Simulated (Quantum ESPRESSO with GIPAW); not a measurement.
# CH3I: from the crystal structure to its NMR spectrum

Aim: the magnetic shielding of every site in CH3I.

Calculated with Quantum ESPRESSO with GIPAW 8.0dev (patched build); DFT, PBEsol, plane-wave PAW (pslibrary 1.0.0 recipes), scalar-relativistic, GIPAW; a patched development version of the program.

## Step 1: Starting point

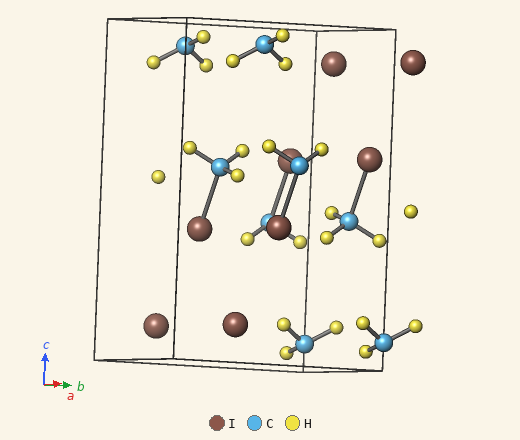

Start, viewed slightly off an axis; iodine brown, carbon blue, hydrogen yellow. 2×1×1 cells are drawn. Bonds to atoms that aren't drawn are left out.

The cell is a computed entry of the Materials Project; it need not be the form that is stable at ambient conditions.

This structure had its atoms relaxed beforehand (DFT, PBEsol, plane-wave PAW (pslibrary 1.0.0 recipes), Quantum ESPRESSO with GIPAW), starting from the database entry, since shieldings follow bond lengths closely.

## Step 2: The SCF step

First the ground state. The response equations take the occupied wavefunctions as exact, so conv_thr is set much tighter than for an energy. No empty states are asked for: the response is solved without them. The mesh has a spacing of 0.29 Å⁻¹ at most. The PAW files were made with ld1.x from the pslibrary 1.0.0 recipes, with GIPAW reconstruction switched on.

scf.in

```
&control
  calculation = 'scf'
  prefix = 'x'
  outdir = './tmp/'
  pseudo_dir = './'
/
&system
  ibrav = 0
  nat = 20
  ntyp = 3
  ecutwfc = 55
  ecutrho = 330
  nbnd = 28
/
&electrons
  conv_thr = 1.0d-10
  mixing_beta = 0.7
  electron_maxstep = 100
/
ATOMIC_SPECIES
  I 126.904 I.pbesol-n-kjpaw_psl.1.0.0-gipaw.UPF
  C 12.011 C.pbesol-n-kjpaw_psl.1.0.0-gipaw.UPF
  H 1.008 H.pbesol-kjpaw_psl.1.0.0-gipaw.UPF
CELL_PARAMETERS angstrom
  4.77516700 0.00000000 0.00000000
  0.00000000 7.23731300 0.00000000
  0.00000000 0.00000000 10.25082100
ATOMIC_POSITIONS crystal
  I 0.89535237 0.75000000 0.89110534
  I 0.39535237 0.75000000 0.60889466
  I 0.10464763 0.25000000 0.10889466
  I 0.60464763 0.25000000 0.39110534
  C 0.66546546 0.75000000 0.07129630
  C 0.16546546 0.75000000 0.42870370
  C 0.33453454 0.25000000 0.92870370
  C 0.83453454 0.25000000 0.57129630
  H 0.27384407 0.37583309 0.87616129
  H 0.77384407 0.12416691 0.62383871
  H 0.72615593 0.87583309 0.12383871
  H 0.22615593 0.62416691 0.37616129
  H 0.72615593 0.62416691 0.12383871
  H 0.22615593 0.87583309 0.37616129
  H 0.27384407 0.12416691 0.87616129
  H 0.77384407 0.37583309 0.62383871
  H 0.44226519 0.75000000 0.04577434
  H 0.94226519 0.75000000 0.45422566
  H 0.55773481 0.25000000 0.95422566
  H 0.05773481 0.25000000 0.54577434
K_POINTS automatic
  5 3 3 0 0 0
```

Launch:

```sh
$ mpirun -np 4 pw.x -nk 4 -in scf.in > scf.out
```

Log:

```text
[...]
as large as its charge; the limit is 4.5
     Functions over the limit replaced by smooth ones with the moment of the charge, as mend_augmentation asks: 1
     This moves results (see INPUT_PW). Waves and levels in the save fit builds from 8.0dev_s219 on
     using ibrav=0 with symmetry is DISCOURAGED, use correct ibrav instead

     bravais-lattice index     =            0
     lattice parameter (alat)  =       9.0238  a.u.
     unit-cell volume          =    2390.6785 (a.u.)^3
     number of atoms/cell      =           20
     number of atomic types    =            3
     number of electrons       =        56.00
     number of Kohn-Sham states=           28
     kinetic-energy cutoff     =      55.0000  Ry
     charge density cutoff     =     330.0000  Ry
     scf convergence threshold =      1.0E-10
     mixing beta               =       0.7000
     number of iterations used =            8  plain     mixing
     Exchange-correlation= SLA-PW-PSX-PSC
                           (   1   4  10   8   0   0   0)
[...]
I                 7.00   126.90400     I ( 1.00)
     C                 4.00    12.01100     C ( 1.00)
     H                 1.00     1.00800     H ( 1.00)

      8 Sym. Ops., with inversion, found ( 6 have fractional translation)
[...]
number of k points=    12
[...]
Dense  grid:   241995 G-vectors     FFT dimensions: (  54,  80, 120)

     Smooth grid:   131709 G-vectors     FFT dimensions: (  48,  72,  96)

     Check: negative core charge=   -0.000003

     Initial potential from superposition of free atoms

     starting charge      55.9994, renormalised to      56.0000
     Starting wfcs are   44 randomized atomic wfcs

     Self-consistent Calculation

     iteration #  1     ecut=    55.00 Ry     beta= 0.70
     Davidson diagonalization with overlap
     ethr =  1.00E-02,  avg # of iterations =  2.0

     total energy              =   -1577.17778480 Ry
     estimated scf accuracy    <       2.29649586 Ry

     iteration #  2     ecut=    55.00 Ry     beta= 0.70
     Davidson diagonalization with overlap
     ethr =  4.10E-03,  avg # of iterations =  3.2

     total energy              =   -1577.81697356 Ry
     estimated scf accuracy    <       1.53837256 Ry

     iteration #  3     ecut=    55.00 Ry     beta= 0.70
     Davidson diagonalization with overlap
     ethr =  2.75E-03,  avg # of iterations =  2.2

     total energy              =   -1577.96532181 Ry
     estimated scf accuracy    <       0.10096224 Ry

[...]
total energy              =   -1578.06114087 Ry
[...]
iteration # 17     ecut=    55.00 Ry     beta= 0.70
     Davidson diagonalization with overlap
     ethr =  2.06E-12,  avg # of iterations =  4.2

     total energy              =   -1578.06114087 Ry
     estimated scf accuracy    <          1.3E-10 Ry

     iteration # 18     ecut=    55.00 Ry     beta= 0.70
     Davidson diagonalization with overlap
     ethr =  2.28E-13,  avg # of iterations =  3.5

     End of self-consistent calculation
     [one-electron energies left out]

!    total energy              =   -1578.06114087 Ry
     total all-electron energy =    -57225.417038 Ry
     estimated scf accuracy    <          4.6E-11 Ry

     The total energy is the sum of the following terms:
     one-electron contribution =     -46.30676256 Ry
     hartree contribution      =      42.56798856 Ry
     xc contribution           =     -89.06372613 Ry
     ewald contribution        =     -99.49337185 Ry
     one-center paw contrib.   =   -1385.76526887 Ry

     convergence has been achieved in  18 iterations
[...]
JOB DONE.
```

Run time: 1.7 min. Hardware: 4 MPI ranks of Arm Neoverse V1, shared host; peak memory 1.7 GiB; 6.9 min of CPU time.

It converged in 18 cycles to an estimated accuracy of 5e-11 Ry, on 12 irreducible k-points.

## Step 3: GIPAW: job nmr

A uniform field breaks periodicity, so gipaw.x applies it as a wave of small q and takes the limit. It solves for the first-order states, builds the induced current and gets the field at each nucleus by Biot–Savart; the PAW spheres add what the smooth waves miss near the nuclei. pawproj makes the reconstruction use the PAW data sets' own projectors.

nmr.in

```
&inputgipaw
  job = 'nmr'
  prefix = 'x'
  tmp_dir = './tmp/'
  restart_mode = 'from_scratch'
  verbosity = 'low'
  q_gipaw = 0.01
  spline_ps = .true.
  conv_threshold = 1.0d-11
  use_nmr_macroscopic_shape = .false.
  pawproj(1) = .true.
  pawproj(2) = .true.
  pawproj(3) = .true.
/
```

Launch:

```sh
$ mpirun -np 4 gipaw.x -in nmr.in > nmr.out
```

Log:

```text
[banner, memory and clock lines left out]
[a note of our patched build left out]

     Parallelizing q-star over 1 images

     IMPORTANT: XC functional enforced from input :
     Exchange-correlation= PBESOL
                           (   1   4  10   8   0   0   0)
     Any further DFT definition will be discarded
     Please, verify this is what you really want

     In I.pbesol-n-kjpaw_psl.1.0.0-gipaw.UPF the largest augmentation function (projectors 1 and 4, L = 1) is 6.5 times
     as large as its charge; the limit is 4.5
     Functions over the limit replaced by smooth ones with the moment of the charge, as in the saved run: 1

     Check: negative core charge=   -0.000003
[...]
projs nearly linearly dependent: l=0  n1,n2= 1, 2  s=  0.99970544
[...]
alpha_pv=     25.8937 eV

     spline_ps is .false., expect some extrapolation errors

     q-space interpolation up to    66.00 Rydberg

     GIPAW job: nmr
     NMR macroscopic correction: no
[...]
Computing the magnetic susceptibility     isolve=0    ethr=  0.1000E-10
     Starting from scratch
     k-point #    1 of    12      pool #  1    cpu time:       2.0
[...]
End of magnetic susceptibility calculation

     f-sum rule (1st term):
           -57.8875          0.0000          0.0000
             0.0000        -57.8930          0.0000
             0.0000          0.0000        -57.8812

     f-sum rule (2nd term):
            -0.1109          0.0000          0.0000
             0.0000         -0.1059          0.0000
             0.0000          0.0000         -0.1161

     f-sum rule (should be   -57.9973):
           -57.9984          0.0000          0.0000
             0.0000        -57.9989          0.0000
             0.0000          0.0000        -57.9973

[... susceptibilities left out ...]
     Contributions to the NMR chemical shifts: -------------------------------

     Macroscopic shape contribution in ppm:                    0.00
             0.0000          0.0000          0.0000
             0.0000          0.0000          0.0000
             0.0000          0.0000          0.0000

     Core contribution in ppm:

     Atom  1  I   pos: (  0.895352  1.136711  1.912930)  core sigma:        5695.55
     Atom  2  I   pos: (  0.395352  1.136711  1.307110)  core sigma:        5695.55
     Atom  3  I   pos: (  0.104648  0.378904  0.233763)  core sigma:        5695.55
     Atom  4  I   pos: (  0.604648  0.378904  0.839583)  core sigma:        5695.55
     Atom  5  C   pos: (  0.665465  1.136711  0.153051)  core sigma:         199.99
     Atom  6  C   pos: (  0.165465  1.136711  0.920296)  core sigma:         199.99
     Atom  7  C   pos: (  0.334535  0.378904  1.993642)  core sigma:         199.99
     Atom  8  C   pos: (  0.834535  0.378904  1.226398)  core sigma:         199.99
     Atom  9  H   pos: (  0.273844  0.569618  1.880850)  core sigma:           0.00
     Atom 10  H   pos: (  0.773844  0.188189  1.339191)  core sigma:           0.00
     Atom 11  H   pos: (  0.726156  1.327425  0.265844)  core sigma:           0.00
     Atom 12  H   pos: (  0.226156  0.945997  0.807503)  core sigma:           0.00
     Atom 13  H   pos: (  0.726156  0.945997  0.265844)  core sigma:           0.00
     Atom 14  H   pos: (  0.226156  1.327425  0.807503)  core sigma:           0.00
     Atom 15  H   pos: (  0.273844  0.188189  1.880850)  core sigma:           0.00
     Atom 16  H   pos: (  0.773844  0.569618  1.339191)  core sigma:           0.00
     Atom 17  H   pos: (  0.442265  1.136711  0.098263)  core sigma:           0.00
     Atom 18  H   pos: (  0.942265  1.136711  0.975083)  core sigma:           0.00
     Atom 19  H   pos: (  0.557735  0.378904  2.048430)  core sigma:           0.00
     Atom 20  H   pos: (  0.057735  0.378904  1.171610)  core sigma:           0.00

     Bare contribution in ppm:

     Atom  1  I   pos: (  0.895352  1.136711  1.912930)  bare sigma:          43.39
[...]
Atom  2  I   pos: (  0.395352  1.136711  1.307110)  bare sigma:          43.39
[...]
Atom  3  I   pos: (  0.104648  0.378904  0.233763)  bare sigma:          43.39
[...]
Atom  4  I   pos: (  0.604648  0.378904  0.839583)  bare sigma:          43.39
[...]
Atom  5  C   pos: (  0.665465  1.136711  0.153051)  bare sigma:           1.48
[...]
Atom  6  C   pos: (  0.165465  1.136711  0.920296)  bare sigma:           1.48
[...]
Atom  7  C   pos: (  0.334535  0.378904  1.993642)  bare sigma:           1.48
[...]
Atom  8  C   pos: (  0.834535  0.378904  1.226398)  bare sigma:           1.48
[...]
Atom  9  H   pos: (  0.273844  0.569618  1.880850)  bare sigma:          19.67
[...]
Atom 10  H   pos: (  0.773844  0.188189  1.339191)  bare sigma:          19.67
[...]
Atom 11  H   pos: (  0.726156  1.327425  0.265844)  bare sigma:          19.67
[...]
Atom 12  H   pos: (  0.226156  0.945997  0.807503)  bare sigma:          19.67
[...]
Atom 13  H   pos: (  0.726156  0.945997  0.265844)  bare sigma:          19.67
[...]
Atom 13  H   pos: (  0.726156  0.945997  0.265844)  para_oo sigma:           0.00
[...]
Atom 14  H   pos: (  0.226156  1.327425  0.807503)  para_oo sigma:           0.00
[...]
Atom 15  H   pos: (  0.273844  0.188189  1.880850)  para_oo sigma:           0.00
[...]
Atom 16  H   pos: (  0.773844  0.569618  1.339191)  para_oo sigma:           0.00
[...]
Atom 17  H   pos: (  0.442265  1.136711  0.098263)  para_oo sigma:           0.00
[...]
Atom 18  H   pos: (  0.942265  1.136711  0.975083)  para_oo sigma:           0.00
[...]
Atom 19  H   pos: (  0.557735  0.378904  2.048430)  para_oo sigma:           0.00
[...]
Atom 20  H   pos: (  0.057735  0.378904  1.171610)  para_oo sigma:           0.00
[...]
Paramagnetic US L_R Q_R contribution in ppm:

     Atom  1  I   pos: (  0.895352  1.136711  1.912930)  para_lq sigma:         918.06
[...]
Atom  2  I   pos: (  0.395352  1.136711  1.307110)  para_lq sigma:         918.06
[...]
Atom  3  I   pos: (  0.104648  0.378904  0.233763)  para_lq sigma:         918.06
[...]
Atom  4  I   pos: (  0.604648  0.378904  0.839583)  para_lq sigma:         918.06
[...]
Atom  5  C   pos: (  0.665465  1.136711  0.153051)  para_lq sigma:         -25.64
[...]
Atom  6  C   pos: (  0.165465  1.136711  0.920296)  para_lq sigma:         -25.64
[...]
Atom  7  C   pos: (  0.334535  0.378904  1.993642)  para_lq sigma:         -25.64
[...]
Atom  8  C   pos: (  0.834535  0.378904  1.226398)  para_lq sigma:         -25.64
[...]
Atom  9  H   pos: (  0.273844  0.569618  1.880850)  para_lq sigma:           0.00
[...]
Atom 10  H   pos: (  0.773844  0.188189  1.339191)  para_lq sigma:           0.00
[...]
Atom 11  H   pos: (  0.726156  1.327425  0.265844)  para_lq sigma:           0.00
[...]
Atom 12  H   pos: (  0.226156  0.945997  0.807503)  para_lq sigma:           0.00
[...]
Atom 13  H   pos: (  0.726156  0.945997  0.265844)  para_lq sigma:           0.00
[...]
Atom 14  H   pos: (  0.226156  1.327425  0.807503)  para_lq sigma:           0.00
[...]
Atom 15  H   pos: (  0.273844  0.188189  1.880850)  para_lq sigma:           0.00
[...]
Atom 16  H   pos: (  0.773844  0.569618  1.339191)  para_lq sigma:           0.00
[...]
Atom 17  H   pos: (  0.442265  1.136711  0.098263)  para_lq sigma:           0.00
[...]
Atom 18  H   pos: (  0.942265  1.136711  0.975083)  para_lq sigma:           0.00
[...]
Atom 19  H   pos: (  0.557735  0.378904  2.048430)  para_lq sigma:           0.00
[...]
Atom 20  H   pos: (  0.057735  0.378904  1.171610)  para_lq sigma:           0.00
[...]
Total NMR chemical shifts in ppm: ---------------------------------------
     (adopting the Simpson convention for anisotropy and asymmetry)-----------

     Atom  1  I   pos: (  0.895352  1.136711  1.912930)  Total sigma:        3895.68
          3795.5022          0.0000       -697.8503
             0.0000       3375.9054         -0.0000
          -677.6146         -0.0000       4515.6241

     I       1    anisotropy:   1554.26    eta:    0.0033
[...]
Atom  2  I   pos: (  0.395352  1.136711  1.307110)  Total sigma:        3895.68
[... its tensor is left out ...]
     Atom  3  I   pos: (  0.104648  0.378904  0.233763)  Total sigma:        3895.68
[... its tensor is left out ...]
     Atom  4  I   pos: (  0.604648  0.378904  0.839583)  Total sigma:        3895.68
[... its tensor is left out ...]
     Atom  5  C   pos: (  0.665465  1.136711  0.153051)  Total sigma:         151.21
           148.0803          0.0000        -14.7840
             0.0000        143.0357         -0.0000
           -15.0470         -0.0000        162.5268

     C       5    anisotropy:     30.99    eta:    0.2083
[...]
Atom  6  C   pos: (  0.165465  1.136711  0.920296)  Total sigma:         151.21
[... its tensor is left out ...]
     Atom  7  C   pos: (  0.334535  0.378904  1.993642)  Total sigma:         151.21
[... its tensor is left out ...]
     Atom  8  C   pos: (  0.834535  0.378904  1.226398)  Total sigma:         151.21
[... its tensor is left out ...]
     Atom  9  H   pos: (  0.273844  0.569618  1.880850)  Total sigma:          20.75
            16.8816         -1.5817         -0.9824
            -1.5822         23.5857         -4.9483
            -1.2985         -5.5071         21.7702

     H       9    anisotropy:     10.89    eta:    0.5253
[...]
Atom 10  H   pos: (  0.773844  0.188189  1.339191)  Total sigma:          20.75
[... its tensor is left out ...]
     Atom 11  H   pos: (  0.726156  1.327425  0.265844)  Total sigma:          20.75
[... its tensor is left out ...]
     Atom 12  H   pos: (  0.226156  0.945997  0.807503)  Total sigma:          20.75
[... its tensor is left out ...]
     Atom 13  H   pos: (  0.726156  0.945997  0.265844)  Total sigma:          20.75
[... its tensor is left out ...]
     Atom 14  H   pos: (  0.226156  1.327425  0.807503)  Total sigma:          20.75
[... its tensor is left out ...]
     Atom 15  H   pos: (  0.273844  0.188189  1.880850)  Total sigma:          20.75
[... its tensor is left out ...]
     Atom 16  H   pos: (  0.773844  0.569618  1.339191)  Total sigma:          20.75
[... its tensor is left out ...]
     Atom 17  H   pos: (  0.442265  1.136711  0.098263)  Total sigma:          20.35
            28.2321          0.0000          0.7533
             0.0000         15.8659          0.0000
            -0.5123         -0.0000         16.9537

     H      17    anisotropy:     11.82    eta:    0.1378
[...]
Atom 18  H   pos: (  0.942265  1.136711  0.975083)  Total sigma:          20.35
[... its tensor is left out ...]
     Atom 19  H   pos: (  0.557735  0.378904  2.048430)  Total sigma:          20.35
[... its tensor is left out ...]
     Atom 20  H   pos: (  0.057735  0.378904  1.171610)  Total sigma:          20.35
[... its tensor is left out ...]
```

Run time: 13 min. Hardware: 4 MPI ranks; peak memory 0.99 GiB.

(Continued in part 2 of 2.)

[Banner, clock, file and message-heading lines were taken out of the pw.x and gipaw.x logs.]

[Logs are printed without paths, hosts, clocks, repeated set-up lines and the standing remarks that a program may print on its own settings, such as how far it seeks lower states.]

[Hosts, paths, dates, database ids (printed as entryN), source tags and the programs' standing remarks are cut or masked in the printed files.]

[Where no reference line passes its bar on scatter, no shift is given, so a measured shift of this compound may stand uncompared.]
